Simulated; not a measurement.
# How BeTe (F-43m) expands on warming, part 2 of 2

Aim: the lattice, expansion, heat capacity and bulk modulus of BeTe as it warms.

Experimental results on record:
- bulk modulus 67 GPa near room temperature (given in “High-Throughput Prediction of Finite-Temperature Properties using the Quasi-Harmonic Approximation”, 2016, arXiv:1603.06924)

DFT PBE+D3(BJ), scalar-relativistic, plane waves, PAW.

So far. Step 2 (A first coarse run): The start is under 1.5 GPa at this level and looks like an insulator or semiconductor on this mesh. Step 4 (Tight relaxation): The residual pressure is 0.0035 GPa, small enough for phonons. The relaxed cell has a = 5.581 Å (conventional setting).

The database entry behind the starting cell differs from later determinations by our own check (an axis about 1.5 % short against later determinations), so it need not match the best structure at ambient conditions.

### 5. Phonons on strained cells

Thermal expansion follows from how the free energy of the vibrations (and of the electrons in a metal) changes with strain, so the program makes strained cells, their phonons and a fit in one run.

Input file input.yaml:

```yaml
crystal:
  lattice:
    - [0.0, 2.7904774099, 2.7904774099]
    - [2.7904774099, 0.0, 2.7904774099]
    - [2.7904774099, 2.7904774099, 0.0]
  atoms:
    - { symbol: Be, position: [0.0, 0.0, 0.0] }
    - { symbol: Te, position: [0.25, 0.25, 0.25] }
kpoints:
  mp_grid: { grid: [8, 8, 8] }
hamiltonian:
  xc: pbe
  dispersion: d3bj
scf:
  occupations: { method: fixed }
output:
  eigenvalues: true
phonons:
  method: dfpt
  qmesh: [4, 4, 4]
  temperatures: { t_max: 800.0, t_step: 50 }
  thermal_expansion: {}
```

On the command line:

```
$ dft run input.yaml --threads 4 --pin off --max-ram 8192MiB --backend cpu --events-out ev --progress --plain --runs-dir out
```

Numbers of over 12 decimals in the logs are rounded to 6 here.

What it wrote:

```text
Warning: phonons: the dynamical matrix that this run interpolates holds no multipole term above the dipole-dipole one, and a site of this crystal is no centre of inversion, so its interpolated transverse optical and acoustic branches and sound speeds can stay off near Gamma, and the density of states and the thermodynamics with them. What a run solves at a wave vector of phonons.qpoints, Gamma apart, where the deck admits one, is free of this, and under fd what a larger phonons.supercell samples
[...]
Crystal: 2 atoms, lattice volume = 43.458 Å³
Basis set: ecut = 487.2 eV, 1067 PW (Γ), exchange–correlation on 60×60×60 points (8 copies of the dense FFT grid, shifted against one another)
Bands: 13, of which v1, the nominal top of the filled ones, is band 9 counted from 1 (8 counted from 0)
Symmetry: 24 space group operations
[...]
k-points: 29 of 512 (time reversal used)
[...]
SCF iter   1: F=—  HF=-7074.126697 eV  |F-HF|=—  |Δ(HF+E_count)|=         —  Δρ=4.76e-4  dr2=8.12e-5  ethr=1.77e-3  ⟨swp⟩=5.3  Hψ=2051  notcnv=0  defer=44
[...]
SCF iter  10: F=-7074.126569 eV  HF=-7074.126569 eV  |F-HF|=3.64e-12  |Δ(HF+E_count)|=  3.64e-11  Δρ=3.39e-9  dr2=5.87e-15  ethr=1.00e-12  ⟨swp⟩=7.3  Hψ=2417  notcnv=0
SCF 1 converged in 10 iterations: F = -7074.126569 eV  dr2 = 5.87e-15
[...]
relax step   1: F+E_penalty+E_count = -7074.12656875 eV  Δ(F+E_penalty+E_count) = +0.000e0 eV  max|allowed force component| = 1.561e-16 eV/Å  Δτ_max = 0.0000 Å  (10 SCF iters, accepted)
SCF converged after 10 iterations
Free energy (F): -7074.126569 eV
[...]
Internal energy: -7074.126569 eV  (E = F + TS)
E sigma→0 (E₀):  -7074.126569 eV
Fermi energy:    7.783251 eV
[...]
--- Stress (GPa, compression-positive) ---
        0.002960      -0.000000      -0.000000
       -0.000000       0.002960       0.000000
       -0.000000       0.000000       0.002960
  P = ⅓ Tr σ = 0.0030 GPa (0.030 kbar)
--- Band table (eV; the first three rows and the last of 29) ---
  k-point 0: bands = [... 5 lower, -4.6977, 7.7833, 7.7833, 7.7833, 11.3891, 11.3891, 11.3891, 11.8100]
  k-point 1: bands = [... 5 lower, -4.5443, 6.4364, 7.5367, 7.5367, 11.3824, 11.7470, 11.7470, 13.0608]
  k-point 2: bands = [... 5 lower, -4.1197, 4.3754, 7.0807, 7.0807, 11.1736, 12.2927, 12.2927, 14.9674]
  k-point 28: bands = [... 5 lower, -2.7326, 3.0868, 3.9504, 4.4518, 13.1034, 13.3418, 13.4153, 14.1012]
── thermal expansion: 3 new cells, 3 in all ──
thermal expansion: variable-cell relaxation of cell 1
thermal expansion: relaxation of cell 1
thermal expansion: relaxation of cell 2
thermal expansion: relaxation of cell 3
── thermal expansion: 2 new cells, 5 in all ──
thermal expansion: relaxation of cell 4
thermal expansion: lower-state search of cell 4
thermal expansion: phonons of cell 4
thermal expansion: relaxation of cell 5
thermal expansion: phonons of cell 5
── thermal expansion: 5 new cells, 10 in all ──
thermal expansion: relaxation of cell 6
thermal expansion: relaxation of cell 7
thermal expansion: relaxation of cell 8
thermal expansion: relaxation of cell 9
thermal expansion: relaxation of cell 10
thermal expansion: phonons of cell 6
thermal expansion: phonons of cell 7
--- Relaxed structure (1 steps of the walk, 1 accepted, 0 SCFs on fresh bases) ---
  F+E_penalty+E_count = -7074.12656875 eV   max|allowed force component| = 1.561e-16 eV/Å
  atoms:
    - { symbol: Be, position: [0.0, 0.0, 0.0] }
    - { symbol: Te, position: [0.25, 0.25, 0.25] }
--- Thermal expansion: 10 cells in 3 rounds, 0 GPa ---
  no lower state was reached at cell 4
  without vibrations: a 3.94639, b 3.94639, c 3.94639 Å, V 43.4597 Å³, B 61.92 GPa
  at 0 K: a 3.95726, b 3.95726, c 3.95726 Å, V 43.8197 Å³, B 60.69 GPa
  zero-point expansion: a +0.275, b +0.275, c +0.275, V +0.828 %
      T/K        a/Å        b/Å        c/Å       V/Å³ | expansion of a, b, c, V (1e-6/K)   | that of V in the mean from 25 °C | C_P, C_V (J/mol K of the cell) | B_T, B_S (GPa)
     0.00    3.95726    3.95726    3.95726    43.8197 |    0.00    0.00    0.00    0.00 |   11.11 |     0.000     0.000 |    60.69    60.69
   100.00    3.95761    3.95761    3.95761    43.8311 |    2.15    2.15    2.15    6.46 |   15.41 |    21.724    21.717 |    60.55    60.57
   200.00    3.95911    3.95911    3.95911    43.8810 |    5.39    5.39    5.39   16.16 |   19.54 |    34.128    34.045 |    60.07    60.22
   298.15    3.96164    3.96164    3.96164    43.9654 |    7.44    7.44    7.44   22.32 |       - |    41.122    40.889 |    59.42    59.76
   350.00    3.96324    3.96324    3.96324    44.0187 |    8.11    8.11    8.11   24.32 |   23.39 |    43.302    42.978 |    59.04    59.49
   450.00    3.96664    3.96664    3.96664    44.1320 |    8.96    8.96    8.96   26.89 |   24.96 |    45.961    45.457 |    58.29    58.94
   550.00    3.97032    3.97032    3.97032    44.2548 |    9.52    9.52    9.52   28.55 |   26.14 |    47.528    46.841 |    57.52    58.36
   650.00    3.97418    3.97418    3.97418    44.3841 |    9.92    9.92    9.92   29.75 |   27.07 |    48.552    47.680 |    56.73    57.77
   750.00    3.97819    3.97819    3.97819    44.5185 |   10.24   10.24   10.24   30.71 |   27.84 |    49.282    48.221 |    55.94    57.17
   800.00    3.98024    3.98024    3.98024    44.5874 |   10.38   10.38   10.38   31.14 |   28.19 |    49.579    48.422 |    55.54    56.87
  the static fit leaves 0.000 meV an atom of the energies and, of the stresses, 0.000 GPa of each cell's largest along a strain (root mean squares over the cells), whose Pulay part it has at -0.005 GPa
  vibrations' free energy: its fit passes through its cells
  the electrons' free energy at temperature is not in it: every band gap is over 0.83 eV
  free energies summed between the sampled wave vectors
  estimated error of the fitted expansion in any direction: up to 0.036e-6/K, at 800 K, with few degrees of freedom (an estimate, not a bound: it was exceeded on models of known expansion)
  the energies and the vibrations are of d3bj (s6 = 1.0, s8 = 0.7875, a1 = 0.4289, a2_bohr = 4.4407) at the weights and the pressure of the crystal at rest
  by sums over the sampled wave vectors an expansion of the volume parts by up to 0.61e-6/K
  by a static energy of one degree less an expansion of the volume parts by up to 0.01e-6/K
  band gaps on the cells' k-points are 1.843 to 2.047 eV
```

Wall time 6.1 min (4 threads of Arm Neoverse V2, shared host); peak memory 1.2 GiB.

This step gave:

* pressure: 0.002960 GPa
* volume expansion coefficient at 298 K: 22.32 1e-6/K
* C_P at 298 K: 20.56 J/mol-atom/K
* entropy at 298 K: 26.15 J/mol-atom/K
* isothermal bulk modulus at 298 K: 59.42 GPa
* Grüneisen parameter at 298 K: 0.8587
* volume at 298 K: 21.98 Å³/atom
* principal linear expansion coefficients at 298 K: 7.44, 7.44, 7.44 1e-6/K

Strained cells of the study; zero-point energy where phonons were solved; the pressures are stresses at a fixed cutoff and can carry an offset from the finite basis. Expansion cells, by row:

```csv
cell,|a| (Å),|b| (Å),|c| (Å),V (Å³/atom),E - E_lowest (meV/atom),"pressure, compression positive (GPa)",gap (eV),zero-point energy (meV/atom)
1,3.946,3.946,3.946,21.73,0,-0.002,1.92,-
2,3.978,3.978,3.978,22.25,2.353,-1.414,1.98,-
3,3.915,3.915,3.915,21.22,2.448,1.55,1.859,-
4,3.947,3.947,3.947,21.73,0,-0.017,1.921,54.38
5,3.966,3.966,3.966,22.06,0.955,-0.916,1.958,53.35
6,3.977,3.977,3.977,22.24,2.266,-1.389,1.978,52.78
7,3.993,3.993,3.993,22.5,5.032,-2.027,2.006,51.99
8,3.907,3.907,3.907,21.09,3.787,1.948,1.843,-
9,3.927,3.927,3.927,21.41,0.926,0.937,1.883,-
10,4.016,4.016,4.016,22.9,11.15,-2.93,2.047,-
```

Quasi-harmonic; a, b, c are the run's own cell vectors. Expansion, by row:

```csv
T (K),a (Å),b (Å),c (Å),alpha (deg),beta (deg),gamma (deg),cell volume (Å³/cell),alpha_a (1e-6/K),alpha_b (1e-6/K),alpha_c (1e-6/K),alpha_V (1e-6/K),C_P (J/mol-atom/K),C_V (J/mol-atom/K),S (J/mol-atom/K),B_T (GPa),B_S (GPa),Grueneisen,extrapolation,fit error (1e-6/K)
0,3.957,3.957,3.957,60,60,60,43.82,0,0,0,0,0,0,0,60.69,60.69,-,0,0
50,3.957,3.957,3.957,60,60,60,43.82,0.83,0.83,0.83,2.49,6.164,6.164,3.126,60.66,60.66,0.323,0,0
100,3.958,3.958,3.958,60,60,60,43.83,2.15,2.15,2.15,6.46,10.86,10.86,9.051,60.55,60.57,0.475,0,0
150,3.958,3.958,3.958,60,60,60,43.85,3.81,3.81,3.81,11.43,14.24,14.22,14.11,60.35,60.42,0.641,0,0.01
200,3.959,3.959,3.959,60,60,60,43.88,5.39,5.39,5.39,16.16,17.06,17.02,18.61,60.07,60.22,0.754,0,0.01
250,3.96,3.96,3.96,60,60,60,43.92,6.59,6.59,6.59,19.78,19.14,19.06,22.65,59.75,60,0.82,0,0.01
298.1,3.962,3.962,3.962,60,60,60,43.97,7.44,7.44,7.44,22.32,20.56,20.44,26.15,59.42,59.76,0.859,0,0.01
300,3.962,3.962,3.962,60,60,60,43.97,7.47,7.47,7.47,22.4,20.61,20.49,26.28,59.41,59.75,0.86,0,0.01
350,3.963,3.963,3.963,60,60,60,44.02,8.11,8.11,8.11,24.32,21.65,21.49,29.54,59.04,59.49,0.886,0,0.01
400,3.965,3.965,3.965,60,60,60,44.07,8.59,8.59,8.59,25.77,22.41,22.2,32.48,58.67,59.22,0.904,0,0.02
450,3.967,3.967,3.967,60,60,60,44.13,8.96,8.96,8.96,26.89,22.98,22.73,35.15,58.29,58.94,0.917,0,0.01
500,3.968,3.968,3.968,60,60,60,44.19,9.27,9.27,9.27,27.8,23.42,23.12,37.6,57.91,58.65,0.926,0,0.01
550,3.97,3.97,3.97,60,60,60,44.25,9.52,9.52,9.52,28.55,23.76,23.42,39.85,57.52,58.36,0.934,0,0.01
600,3.972,3.972,3.972,60,60,60,44.32,9.73,9.73,9.73,29.19,24.04,23.65,41.93,57.13,58.07,0.941,0,0.01
650,3.974,3.974,3.974,60,60,60,44.38,9.92,9.92,9.92,29.75,24.28,23.84,43.86,56.73,57.77,0.946,0,0.01
700,3.976,3.976,3.976,60,60,60,44.45,10.08,10.08,10.08,30.25,24.47,23.99,45.67,56.34,57.47,0.951,0,0.02
750,3.978,3.978,3.978,60,60,60,44.52,10.24,10.24,10.24,30.71,24.64,24.11,47.36,55.94,57.17,0.955,0,0.02
800,3.98,3.98,3.98,60,60,60,44.59,10.38,10.38,10.38,31.14,24.79,24.21,48.96,55.54,56.87,0.959,0,0.04
```

Table of expansion coefficient by temperature; values in 1e-6/K:

```csv
temperature (K),volume,principal 1
0,0,0
50,2.49,0.83
100,6.46,2.15
150,11.4,3.81
200,16.2,5.39
250,19.8,6.59
298,22.3,7.44
300,22.4,7.47
350,24.3,8.11
400,25.8,8.59
450,26.9,8.96
500,27.8,9.27
550,28.6,9.52
600,29.2,9.73
650,29.8,9.92
700,30.2,10.1
750,30.7,10.2
800,31.1,10.4
```

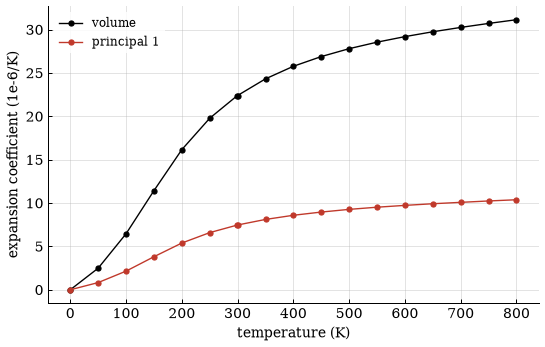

Expansion coefficient, plotted against temperature.

At 298 K the volume expansion is 22.3 × 10⁻⁶/K and B_T is 59.4 GPa. The program raised the cutoff to 487.2 eV by itself: with no cutoff typed, the study takes about 1.16 times the default for its relaxations and scales it with the volume for the phonons.

### 6. Outcome

```yaml
settings_of_these_figures: PBE+D3(BJ), 487.2 eV, k 8×8×8, q 4×4×4
volume_expansion_coefficient_at_298_k: 22.32 1e-6/K
c_p_at_298_k: 20.56 J/mol-atom/K
entropy_at_298_k: 26.15 J/mol-atom/K
isothermal_bulk_modulus_at_298_k: 59.42 GPa
grueneisen_parameter_at_298_k: 0.8587
volume_at_298_k: 21.98 Å³/atom
principal_linear_expansion_coefficients_at_298_k: 7.44, 7.44, 7.44 1e-6/K
```

Near room temperature BeTe expands by 22.3 × 10⁻⁶/K in volume by PBE+D3(BJ), with C_P = 20.6 J/(mol K) per mole of atoms and B_T = 59.4 GPa. C_P at room temperature is 82 % of the classical 3R an atom, so the stiffest modes are still partly frozen out. A measured bulk modulus near room temperature is 67 GPa (arXiv:1603.06924); the calculated 59.4 GPa differs by -11 %. The table does not say whether its value is isothermal or adiabatic. The interpolation has no quadrupole term, so branches near the zone centre are less sure, since this crystal has sites that are not centres of inversion. The dispersion term is taken with its C6 weights frozen at the crystal at rest, in the force constants and, in the expansion study, in the energies too.

[Logs are printed without paths, hosts, clocks, repeated set-up lines and the standing remarks that a program may print on its own settings, such as how far it seeks lower states.]

[Hosts, paths, dates, database ids (printed as entryN), source tags and the programs' standing remarks are cut or masked in the printed files.]

[A step with changed settings may run another functional than the one named; its input shows which.]
